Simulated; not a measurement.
# Ca3CS2: a trial structure relaxed, part 2 of 3

The task: take a trial cell of Ca3CS2 to zero force and stress.

DFT PBE, scalar-relativistic, plane waves, PAW.

## 5. Another rough relaxation

The end of the coarse run is made exact in the group found at a tolerance of 0.06 Å and reduced to its primitive cell.

Input file input.yaml:

```yaml
crystal:
  lattice:
    - [7.0815698873, 0.0, 0.0]
    - [-3.5407849437, 6.1328194211, 0.0]
    - [0.0, 0.0, 3.7127159624]
  atoms:
    - { symbol: Ca, position: [0.0, 0.5, 0.5] }
    - { symbol: Ca, position: [0.5, 0.5, 0.5] }
    - { symbol: Ca, position: [0.5, 0.0, 0.5] }
    - { symbol: C, position: [0.0, 0.0, 0.0], spin: 1.75 }
    - { symbol: S, position: [0.6666666667, 0.3333333333, 0.0] }
    - { symbol: S, position: [0.3333333333, 0.6666666667, 0.0] }
basis:
  ecutwfc: 420
kpoints:
  mp_grid: { grid: [3, 3, 6] }
hamiltonian:
  xc: pbe
scf:
  occupations: { method: gaussian, width: 0.1 }
  lower_state_search: "off"
output:
  forces: true
  stress: true
  eigenvalues: true
  populations: true
magnetization:
  spin_polarized: true
relax:
  adjacent_minimum: "off"
  f_tol: 0.04
  max_steps: 70
  cell: { stress_tol: 0.4 }
```

On the command line:

```bash
> dft run input.yaml --threads 1 --pin off --max-ram 2048MiB --backend cpu --events-out ev --progress --plain --runs-dir out
```

What it wrote, shortened:

```text
[...]
relax step   3: F+E_penalty+E_count = -7507.28241792 eV  Δ(F+E_penalty+E_count) = -1.320e-4 eV  max|allowed force component| = 2.429e-17 eV/Å  Δτ_max = 0.0000 Å  P = -0.093 GPa  Ω = 161.937 Å³  stress off target by 3.09e-1 GPa  SCF on the basis re-selected at this cell (its energy is not [...]
SCF converged after 3 iterations
Magnetization: 1.9109 μB (23.9555 up, 22.0445 down)
[...]
    - { symbol: S, position: [0.6666666666666667, 0.3333333333333333, 0.0] }
    - { symbol: S, position: [0.3333333333333333, 0.6666666666666667, 0.0] }
--- Löwdin populations: 6 sites ---
  site symbol       q [e]    m [muB]
     0     Ca      8.4661    -0.0141
     1     Ca      8.4661    -0.0141
     2     Ca      8.4661    -0.0141
     3      C      4.8508     1.8698
     4      S      7.2996     0.0151
     5      S      7.2996     0.0151
  spilling = 0.025040 (of n_electrons = 46.000000)
```

Run time: 24 s. Hardware: 1 thread of Arm Neoverse V2, shared host; peak memory 0.45 GiB.

Per atom:

```
atom  moment in the atom's sphere (μB)  Löwdin electrons
 Ca1                              0.00              8.47
 Ca2                              0.00              8.47
 Ca3                              0.00              8.47
  C4                              1.62              4.85
  S5                              0.03              7.30
  S6                              0.03              7.30
```

The Löwdin counts miss 1.15 of the 46 electrons, which the atomic orbitals do not span, so they are no charges.

## 6. Relaxation on the finer mesh

The end of the coarse run is made exact in the group found at a tolerance of 0.06 Å and reduced to its primitive cell.

Input file input.yaml:

```yaml
crystal:
  lattice:
    - [7.0687372855, 0.0, 0.0]
    - [-3.5343686428, 6.1217060619, 0.0]
    - [0.0, 0.0, 3.742240423]
  atoms:
    - { symbol: Ca, position: [0.0, 0.5, 0.5] }
    - { symbol: Ca, position: [0.5, 0.5, 0.5] }
    - { symbol: Ca, position: [0.5, 0.0, 0.5] }
    - { symbol: C, position: [0.0, 0.0, 0.0], spin: 1.78 }
    - { symbol: S, position: [0.6666666667, 0.3333333333, 0.0] }
    - { symbol: S, position: [0.3333333333, 0.6666666667, 0.0] }
basis:
  ecutwfc: 420
kpoints:
  mp_grid: { grid: [6, 6, 10] }
hamiltonian:
  xc: pbe
scf:
  occupations: { method: gaussian, width: 0.1 }
output:
  forces: true
  stress: true
  eigenvalues: true
  populations: true
  write_density: true
  write_potential: true
  elf: true
  volumetric_format: npy
magnetization:
  spin_polarized: true
relax:
  adjacent_minimum: "off"
  f_tol: 0.01
  max_steps: 80
  cell: { stress_tol: 0.05 }
```

On the command line:

```bash
> dft run input.yaml --threads 1 --pin off --max-ram 2048MiB --backend cpu --events-out ev --progress --plain --runs-dir out
```

What it wrote:

```text
Warning: RAYON_NUM_THREADS=1 ignored (pool sized by the plan → 1); use --threads N
Engine: dft, aarch64-unknown-linux-gnu
Pseudopotentials: kind: paw
Pseudopotential: Ca, paw, valence charge 10, recommended cutoff 420 eV (normal), Ca.paw
Pseudopotential: C, paw, valence charge 4, recommended cutoff 420 eV (normal), C.paw
Pseudopotential: S, paw, valence charge 6, recommended cutoff 420 eV (normal), S.paw
Functional definition: PBE
  parameter kappa = 0.804
  parameter beta = 0.06672455060314922
  exchange = pbe_x(kappa = kappa, mu = beta*pi^2/3)
  correlation = pbe_c(beta = beta)
Crystal: 6 atoms, lattice volume = 161.937 Å³
Basis set: ecut = 420 eV, 3187 PW (Γ), exchange–correlation on 96×96×54 points (8 copies of the dense FFT grid, shifted against one another)
Bands: 30, of which v1, the nominal top of the filled ones, is band 23 counted from 1 (22 counted from 0)
Symmetry: 24 space group operations
Space group: P6/mmm (ITA 191), of the structure as read, at distance tolerance 5.5e-5 Å
Magnetic group: BNS 191.233 (UNI 1463), of the structure as read, at distance tolerance 5.5e-5 Å
k-points: 42 of 360
Non-local potential: Ca, projectors of the file, l = 0: 3, l = 1: 2, l = 2: 2
Non-local potential: C, projectors of the file, l = 0: 2, l = 1: 2, l = 2: 1
Non-local potential: S, projectors of the file, l = 0: 2, l = 1: 2, l = 2: 2
PAW form: soft (Blöchl's): semilocal exchange-correlation on the pseudo side does not see the compensation charge
PAW one-centre angular grid: Ca, 110 points (default); XC on 64 Gauss nodes
PAW one-centre angular grid: C, 110 points (default); XC on 64 Gauss nodes
PAW one-centre angular grid: S, 110 points (default); XC on 64 Gauss nodes
Starting moments: Σ|m| = 1.78 μB on 1 of 6 sites
Initial wavefunctions: pseudopotential atomic-orbital guess
Functional: x = pbe(κ = 0.804, μ = 0.2195149727645171), c = pbe(β = 0.06672455060314922)
SCF iter   1: F=—  HF=-7508.853222 eV  |F-HF|=—  |Δ(HF+E_count)|=         —  Δρ=3.53e-2 (↑3.53e-2 ↓2.17e-2)  dr2=1.32e1  dr2_m=1.80e-1  M=1.677 μB ∫|m|=1.691 μB  β_m=0.30  ethr=3.10e-3  ⟨swp⟩=10.2  Hψ=13972  notcnv=0  defer=1
preconditioner: auto → Kerker (q_TF=auto, 2.212 Å⁻¹)  [metal: Δε(μ)=0.003 eV  Ē_g=4.954 eV  σ=0.100 eV  W_gap=0.02  n_scr=32 (ndim 8)  ℏωp=12.4 eV  f_vac=0.000  D(μ)=10.01/eV (n_scr^D=98)]
spin=Collinear: Kerker preconditioning applied to the charge; magnetization (m = ρ↑ − ρ↓) channel mixes plain (no charge-response kernel on spin).
SCF iter   2: F=—  HF=-7507.564829 eV  |F-HF|=—  |Δ(HF+E_count)|=    1.29e0  Δρ=1.25e-2 (↑1.25e-2 ↓1.15e-2)  dr2=1.59e0  dr2_m=2.57e-2  M=1.992 μB ∫|m|=2.004 μB  β_m=1.00  ethr=3.10e-3  ⟨swp⟩=3.0  Hψ=4783  notcnv=0  defer=75
SCF iter   3: F=—  HF=-7507.359463 eV  |F-HF|=—  |Δ(HF+E_count)|=   2.05e-1  Δρ=7.93e-3 (↑7.93e-3 ↓7.22e-3)  dr2=6.59e-1  dr2_m=2.77e-3  M=1.989 μB ∫|m|=2.023 μB  β_m=1.00  ethr=3.10e-3  ⟨swp⟩=2.3  Hψ=3579  notcnv=0  defer=106
SCF iter   4: F=—  HF=-7507.241337 eV  |F-HF|=—  |Δ(HF+E_count)|=   1.18e-1  Δρ=3.75e-3 (↑3.75e-3 ↓3.19e-3)  dr2=7.80e-2  dr2_m=3.07e-3  M=1.830 μB ∫|m|=1.913 μB  β_m=0.30  ethr=1.43e-3  ⟨swp⟩=3.3  Hψ=5626  notcnv=0  defer=113
SCF iter   5: F=—  HF=-7507.246347 eV  |F-HF|=—  |Δ(HF+E_count)|=   5.01e-3  Δρ=2.21e-3 (↑2.21e-3 ↓1.92e-3)  dr2=2.44e-2  dr2_m=2.38e-3  M=1.796 μB ∫|m|=1.893 μB  β_m=0.30  ethr=1.69e-4  ⟨swp⟩=2.7  Hψ=3699  notcnv=0  defer=131
SCF iter   6: F=—  HF=-7507.255804 eV  |F-HF|=—  |Δ(HF+E_count)|=   9.46e-3  Δρ=1.44e-3 (↑1.44e-3 ↓1.43e-3)  dr2=2.19e-3  dr2_m=2.39e-3  M=1.749 μB ∫|m|=1.863 μB  β_m=0.30  ethr=5.30e-5  ⟨swp⟩=2.3  Hψ=4028  notcnv=0  defer=134
SCF iter   7: F=—  HF=-7507.260365 eV  |F-HF|=—  |Δ(HF+E_count)|=   4.56e-3  Δρ=1.61e-3 (↑1.61e-3 ↓1.12e-3)  dr2=9.37e-4  dr2_m=2.62e-3  M=1.717 μB ∫|m|=1.838 μB  β_m=0.30  ethr=4.77e-6  ⟨swp⟩=2.0  Hψ=3481  notcnv=0  defer=133
SCF iter   8: F=—  HF=-7507.262645 eV  |F-HF|=—  |Δ(HF+E_count)|=   2.28e-3  Δρ=1.29e-3 (↑1.29e-3 ↓1.04e-3)  dr2=2.25e-4  dr2_m=1.97e-3  M=1.698 μB ∫|m|=1.824 μB  β_m=0.30  ethr=2.04e-6  ⟨swp⟩=2.3  Hψ=3172  notcnv=0  defer=133
SCF iter   9: F=—  HF=-7507.264173 eV  |F-HF|=—  |Δ(HF+E_count)|=   1.53e-3  Δρ=9.98e-4 (↑9.70e-4 ↓9.98e-4)  dr2=6.68e-5  dr2_m=1.43e-3  M=1.682 μB ∫|m|=1.813 μB  β_m=0.30  ethr=4.89e-7  ⟨swp⟩=2.4  Hψ=3195  notcnv=0  defer=133
SCF iter  10: F=—  HF=-7507.265293 eV  |F-HF|=—  |Δ(HF+E_count)|=   1.12e-3  Δρ=9.13e-4 (↑9.13e-4 ↓8.68e-4)  dr2=1.06e-5  dr2_m=1.18e-3  M=1.668 μB ∫|m|=1.802 μB  β_m=0.30  ethr=1.45e-7  ⟨swp⟩=2.8  Hψ=4057  notcnv=0  defer=133
SCF iter  11: F=—  HF=-7507.266122 eV  |F-HF|=—  |Δ(HF+E_count)|=   8.29e-4  Δρ=8.35e-4 (↑8.35e-4 ↓7.48e-4)  dr2=1.75e-5  dr2_m=9.28e-4  M=1.657 μB ∫|m|=1.793 μB  β_m=0.30  ethr=2.31e-8  ⟨swp⟩=3.0  Hψ=3986  notcnv=0  defer=133
SCF iter  12: F=—  HF=-7507.266740 eV  |F-HF|=—  |Δ(HF+E_count)|=   6.18e-4  Δρ=7.08e-4 (↑7.08e-4 ↓6.59e-4)  dr2=1.20e-5  dr2_m=6.92e-4  M=1.648 μB ∫|m|=1.786 μB  β_m=0.30  ethr=2.31e-8  ⟨swp⟩=2.9  Hψ=3597  notcnv=0  defer=133
SCF iter  13: F=—  HF=-7507.267199 eV  |F-HF|=—  |Δ(HF+E_count)|=   4.60e-4  Δρ=6.66e-4 (↑6.66e-4 ↓5.44e-4)  dr2=3.21e-5  dr2_m=5.42e-4  M=1.640 μB ∫|m|=1.780 μB  β_m=0.30  ethr=2.31e-8  ⟨swp⟩=3.0  Hψ=3549  notcnv=0  defer=128
SCF iter  14: F=—  HF=-7507.267531 eV  |F-HF|=—  |Δ(HF+E_count)|=   3.32e-4  Δρ=5.35e-4 (↑5.35e-4 ↓4.83e-4)  dr2=6.87e-6  dr2_m=3.84e-4  M=1.635 μB ∫|m|=1.775 μB  β_m=0.30  ethr=2.31e-8  ⟨swp⟩=2.6  Hψ=3333  notcnv=0  defer=128
Mixer restart at iter 14: flushing history
spin-set hold released at iteration 14 (site moments contracting): the magnetisation degrees of freedom join the quasi-Newton model from the next iteration; the mixer history was flushed
SCF iter  15: F=—  HF=-7507.267769 eV  |F-HF|=—  |Δ(HF+E_count)|=   2.38e-4  Δρ=4.64e-4 (↑4.64e-4 ↓4.07e-4)  dr2=7.69e-6  dr2_m=2.81e-4  M=1.630 μB ∫|m|=1.771 μB  β_m=0.37  ethr=1.49e-8  ⟨swp⟩=2.7  Hψ=3312  notcnv=0  defer=129
SCF iter  16: F=—  HF=-7507.268264 eV  |F-HF|=—  |Δ(HF+E_count)|=   4.95e-4  Δρ=1.90e-4 (↑1.90e-4 ↓1.64e-4)  dr2=8.93e-6  dr2_m=4.59e-5  M=1.617 μB ∫|m|=1.758 μB  β_m=0.75  ethr=1.49e-8  ⟨swp⟩=3.9  Hψ=5151  notcnv=0  defer=129
SCF iter  17: F=—  HF=-7507.268352 eV  |F-HF|=—  |Δ(HF+E_count)|=   8.75e-5  Δρ=3.08e-5 (↑3.08e-5 ↓1.21e-5)  dr2=3.53e-6  dr2_m=3.49e-7  M=1.611 μB ∫|m|=1.751 μB  β_m=0.84  ethr=1.49e-8  ⟨swp⟩=3.6  Hψ=4485  notcnv=0  defer=129
SCF iter  18: F=—  HF=-7507.268353 eV  |F-HF|=—  |Δ(HF+E_count)|=   1.28e-6  Δρ=1.47e-5 (↑1.47e-5 ↓8.98e-6)  dr2=3.11e-6  dr2_m=4.40e-8  M=1.611 μB ∫|m|=1.750 μB  β_m=0.79  ethr=7.67e-9  ⟨swp⟩=2.5  Hψ=3265  notcnv=0  defer=128
SCF iter  19: F=—  HF=-7507.268353 eV  |F-HF|=—  |Δ(HF+E_count)|=   7.95e-8  Δρ=8.16e-6 (↑8.16e-6 ↓5.73e-6)  dr2=1.49e-7  dr2_m=5.47e-8  M=1.611 μB ∫|m|=1.750 μB  β_m=0.89  ethr=6.77e-9  ⟨swp⟩=2.0  Hψ=2855  notcnv=0  defer=128
SCF iter  20: F=—  HF=-7507.268353 eV  |F-HF|=—  |Δ(HF+E_count)|=   1.22e-7  Δρ=3.13e-6 (↑3.13e-6 ↓1.52e-6)  dr2=3.25e-8  dr2_m=6.44e-9  M=1.611 μB ∫|m|=1.749 μB  β_m=0.95  ethr=2.17e-10  ⟨swp⟩=16.6  Hψ=18659  notcnv=0
iter 21 did not close the SCF: its close was put off until two iterations running show no level that it waits for move by more than its bar (scf_convergence_deferred on its scf_iter line)
SCF iter  21: F=-7507.268353 eV  HF=-7507.268353 eV  |F-HF|=1.01e-9  |Δ(HF+E_count)|=   1.06e-8  Δρ=4.40e-7 (↑4.40e-7 ↓4.10e-7)  dr2=1.12e-9  dr2_m=1.22e-10  M=1.611 μB ∫|m|=1.750 μB  β_m=0.97  ethr=7.06e-11  ⟨swp⟩=7.6  Hψ=11886  notcnv=0
SCF iter  22: F=-7507.268353 eV  HF=-7507.268353 eV  |F-HF|=4.91e-11  |Δ(HF+E_count)|=   1.58e-9  Δρ=1.06e-7 (↑1.06e-7 ↓1.03e-7)  dr2=1.05e-10  dr2_m=4.60e-12  M=1.611 μB ∫|m|=1.750 μB  ethr=2.44e-12  ⟨swp⟩=4.7  Hψ=11758  notcnv=0
SCF 1 converged in 22 iterations: F = -7507.268353 eV  dr2 = 1.05e-10
relax step   1: F+E_penalty+E_count = -7507.26835310 eV  Δ(F+E_penalty+E_count) = +0.000e0 eV  max|allowed force component| = 1.465e-17 eV/Å  Δτ_max = 0.0000 Å  P = -0.180 GPa  Ω = 161.937 Å³  (22 SCF iters, dr2 threshold 1.00e-7 eV, accepted)
[... 17 lines left out ...]
relax step   2: F+E_penalty+E_count = -7507.27205205 eV  Δ(F+E_penalty+E_count) = -3.699e-3 eV  max|allowed force component| = 2.043e-17 eV/Å  Δτ_max = 0.0000 Å  P = +0.197 GPa  Ω = 161.704 Å³  energy of the carried Pulay correction = -3.999e-5 eV  (7 SCF iters, dr2 threshold 6.00e-7 eV, accepted)
[... 10 lines left out ...]
relax step   3: F+E_penalty+E_count = -7507.27588057 eV  Δ(F+E_penalty+E_count) = -3.829e-3 eV  max|allowed force component| = 2.429e-17 eV/Å  Δτ_max = 0.0000 Å  P = -0.009 GPa  Ω = 161.959 Å³  energy of the carried Pulay correction = -5.592e-5 eV  (5 SCF iters, dr2 threshold 6.00e-7 eV, accepted)
[... 14 lines left out ...]
relax step   4: F+E_penalty+E_count = -7507.27597022 eV  Δ(F+E_penalty+E_count) = -8.965e-5 eV  max|allowed force component| = 2.313e-17 eV/Å  Δτ_max = 0.0000 Å  P = -0.008 GPa  Ω = 161.959 Å³  stress off target by 3.44e-2 GPa  SCF on the basis re-selected at this cell (its energy is not comparable with the rows above)  (7 SCF iters)
basis re-selected at this cell: Δ(F+E_penalty+E_count) = -8.965e-5 eV, ΔP = +0.001 GPa vs the last step (what re-selecting the basis moved, of the pressure what is left beyond the Pulay correction that the steps carried, after the strain that the cell walked since its last selection, with what the two solves' SCF thresholds leave and, on support functions, any second-order correction that the steps lacked; it is no measure of the basis error at this ecutwfc). The dense FFT grid was sized anew with the basis: this SCF ran on 48×48×25 points, the steps before it on 48×48×27, so part of this shift can come from that change (see relax.cell in the input reference). This SCF's stress stands 3.44e-2 GPa from its target on what of the cell is left free (relax.cell.stress_tol is 5.00e-2 GPa) and its largest allowed force component is 2.31e-17 eV/Å (relax.f_tol is 1.00e-2 eV/Å): within both
SCF converged after 7 iterations
Magnetization: 1.5772 μB (23.7886 up, 22.2114 down)
Absolute magnetization: 1.7290 μB (∫|ρ↑−ρ↓|, with the PAW one-centre terms)
Spin contamination: 0.1013 ħ² per cell (⟨S²⟩ above its minimum at these occupations)
Per-site moments (μB) at R_I (Å): [(-0.009091071659075496, 1.139788114197736), (-0.009091071659075705, 1.139788114197736), (-0.009091071659075694, 1.139788114197736), (1.4234641064228655, 1.5264284240100199), (0.02294597726636179, 1.139788114197736), (0.02294597726636181, 1.139788114197736)]
Free energy (F): -7507.275970 eV
Harris-Foulkes:  -7507.275970 eV  (|F-HF|=3.64e-12)
Internal energy: -7507.264944 eV  (E = F + TS)
E sigma→0 (E₀):  -7507.270457 eV
Entropy (-TS):   -0.011027 eV (-1.838 meV/atom)
Fermi energy:    6.204255 eV
--- Per-component energies (eV) ---
  E_band       = -517.682168
  E_kinetic    = 1126.757679
  E_local      = -3144.558391  (includes V_loc(G=0)·N_el)
  E_nonlocal   = 275.777839
  E_hartree    = 1089.023041
  E_xc         = -652.423200
  E_vxc        = -745.654582  (∫ρ·V_xc dr)
  E_paw        = -3873.280374  (= ΣΔE_a)
  E_vpaw       = -208.050767  (= ΣTr[D̂ρ^β])
  E_aug_tail   = -0.000014  (compensation charges beyond the density's cutoff)
  E_ewald      = -2328.561523
  E_smearing   = -0.011027  (= −TS)
  E_closure    = 0.000000  (closes the sum)
  Σ components = -7507.275970   (vs F -7507.275970, Δ=0.00e0)
--- Forces (eV/Å), atoms counted from 1 ---
  atom   1  Ca     0.00000000    -0.00000000     0.00000000
  atom   2  Ca     0.00000000    -0.00000000     0.00000000
  atom   3  Ca     0.00000000     0.00000000     0.00000000
  atom   4  C      0.00000000    -0.00000000     0.00000000
  atom   5  S      0.00000000    -0.00000000     0.00000000
  atom   6  S     -0.00000000     0.00000000    -0.00000000
  max |Σ_I F_I| component: 1.44e-28 eV/Å
--- Stress (GPa, compression-positive) ---
        0.005830      -0.000000      -0.000000
       -0.000000       0.005830      -0.000000
       -0.000000      -0.000000      -0.034354
  P = ⅓ Tr σ = -0.0076 GPa (-0.076 kbar)
--- Band table (eV; the first three rows and the last of 84) ---
  k-point 0 ↑: bands = ["-36.0769", "-36.0502", "-36.0502", "-17.3660", "-17.1905", "-17.1905", "-17.0678", "-17.0196", "-17.0081", "-17.0081", "-16.9779", "-16.9779", "-8.0845", "-7.3984", "-2.7615", "0.8275", "0.8275", "1.8781", "2.1969", "2.1969", "2.9229", "5.1343", "5.1343", "5.6524", "6.2951", "6.8739", "6.8931", "6.8931", "8.2951", "8.2951"]
[... 3 lines left out ...]
--- Relaxed structure (3 steps of the walk, 3 accepted, 1 SCFs on fresh bases) ---
  F+E_penalty+E_count = -7507.27597022 eV   max|allowed force component| = 2.313e-17 eV/Å   (the final SCF, on the basis selected at the relaxed cell)
  cell:  # Å, volume = 161.9593 Å³
    - [7.109047877033225, 2.903224057750921e-11, 0.0]
    - [-3.554523938541755, 6.1566160582160885, 0.0]
    - [0.0, 0.0, 3.700432543054594]
  atoms:
    - { symbol: Ca, position: [-5.551115123125783e-17, 0.4999999999999999, 0.5] }
    - { symbol: Ca, position: [0.5, 0.49999999999999994, 0.5] }
    - { symbol: Ca, position: [0.49999999999999994, 0.0, 0.5] }
    - { symbol: C, position: [-9.953232514757601e-36, -1.4419475261463116e-35, 0.0] }
    - { symbol: S, position: [0.6666666666666666, 0.3333333333333333, 0.0] }
    - { symbol: S, position: [0.3333333333333333, 0.6666666666666667, 0.0] }
--- Löwdin populations: 6 sites ---
  site symbol       q [e]    m [muB]
     0     Ca      8.4702    -0.0256
     1     Ca      8.4702    -0.0256
     2     Ca      8.4702    -0.0256
     3      C      4.8586     1.6474
     4      S      7.3040     0.0099
     5      S      7.3040     0.0099
  spilling = 0.024410 (of n_electrons = 46.000000)
```

Wall time 2.1 min (1 thread of Arm Neoverse V2, shared host); peak memory 0.6 GiB.

The steps of the relaxation:

| step | energy from step 1 (eV/cell) | largest force component (eV/Å) | pressure (GPa) | volume (Å³) |
| --- | --- | --- | --- | --- |
| 1 | 0.0000 | 0.0000 | -0.18 | 161.94 |
| 2 | -0.0037 | 0.0000 | 0.20 | 161.70 |
| 3 | -0.0075 | 0.0000 | -0.01 | 161.96 |
| 4 | -0.0076 | 0.0000 | -0.01 | 161.96 |

Step 1 is the start. Step 4 repeats the geometry before it on a plane-wave basis chosen anew for that cell, so its energy need not be comparable with the rows above.

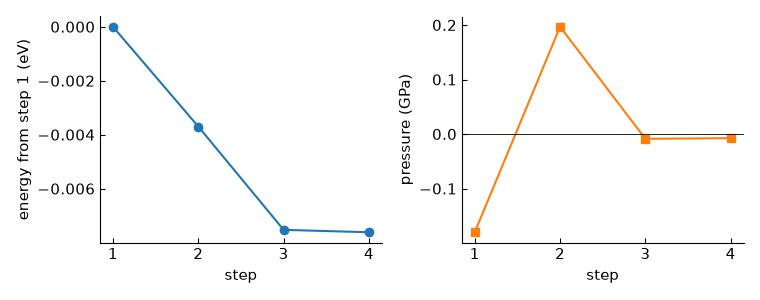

Energy and pressure along the relaxation.

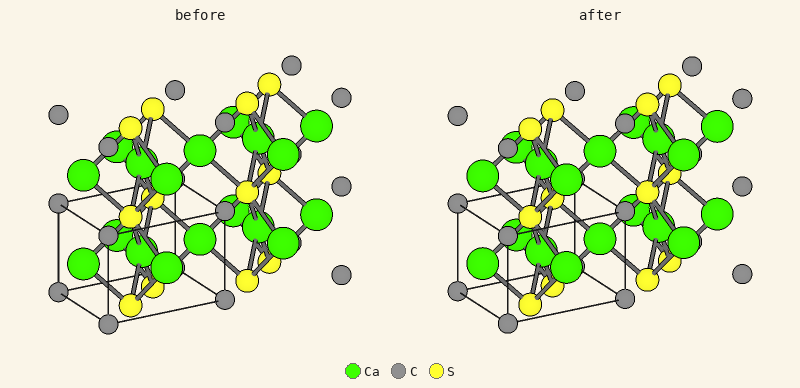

Before and after, at one scale. The change is too small to see at this scale.

|  | before | after | change |
| --- | --- | --- | --- |
| a (Å) | 7.069 | 7.109 | +0.6 % |
| b (Å) | 7.069 | 7.109 | +0.6 % |
| c (Å) | 3.742 | 3.700 | -1.1 % |
| volume (Å³/atom) | 26.99 | 26.99 | 0.0 % |
| shortest distance (Å) | 2.769 | 2.763 | -0.2 % |
| space group (0.01 Å) | P6/mmm | P6/mmm | same |

The run keeps the 24 symmetry operations of the start, so it could not have lowered the symmetry.

Per atom:

```
atom  moment in the atom's sphere (μB)  Löwdin electrons
 Ca1                             -0.01              8.47
 Ca2                             -0.01              8.47
 Ca3                             -0.01              8.47
  C4                              1.42              4.86
  S5                              0.02              7.30
  S6                              0.02              7.30
```

The Löwdin counts miss 1.12 of the 46 electrons, which the atomic orbitals do not span, so they are no charges.

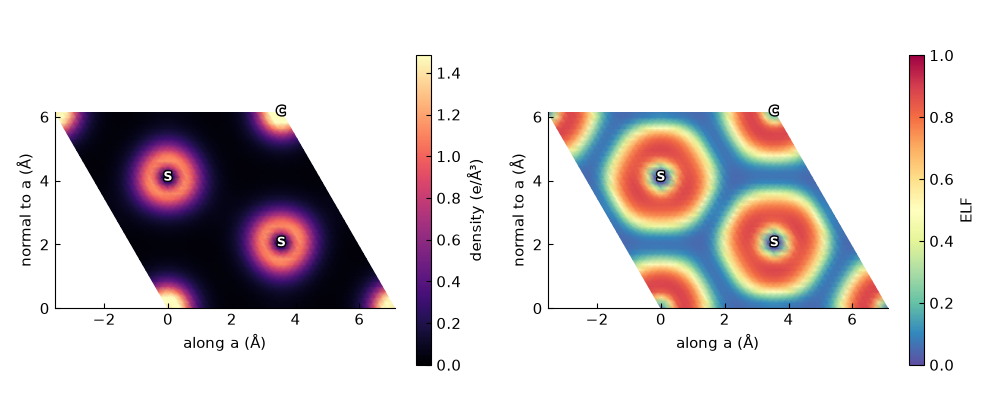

Density (left) and ELF (right) in a lattice plane of the grid's cell (edges 7.11 and 7.11 Å, at 0.000 of the third edge), which holds C and S. Only atoms in the plane are labelled. Both are smooth fields of the valence electrons: close to the nuclei they are not physical.

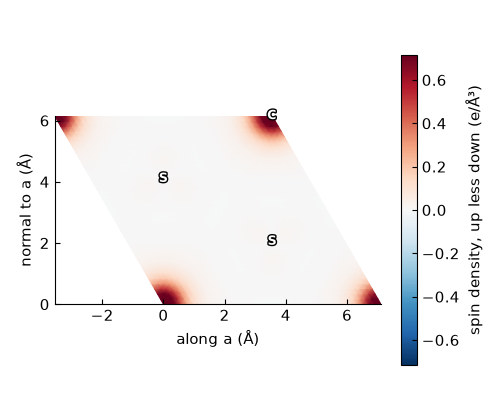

Spin density in a lattice plane of the grid's cell (edges 7.11 and 7.11 Å, at 0.000 of the third edge), which holds C and S.

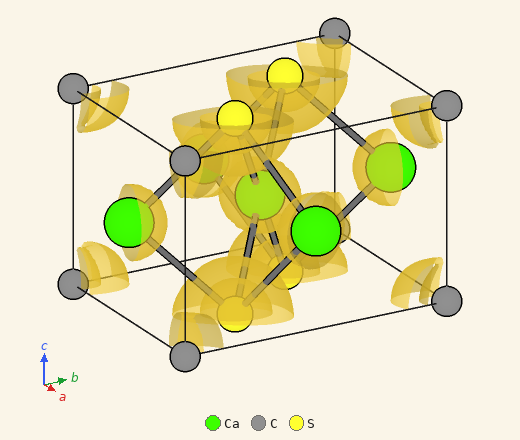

Surface of ELF = 0.82, drawn in one cell.

Outside the cores ELF peaks at 0.89 in the shell around C, 0.8 Å from C; 0.88 in the shell around S, 0.9 Å from S.

[end of part 2 of 3]
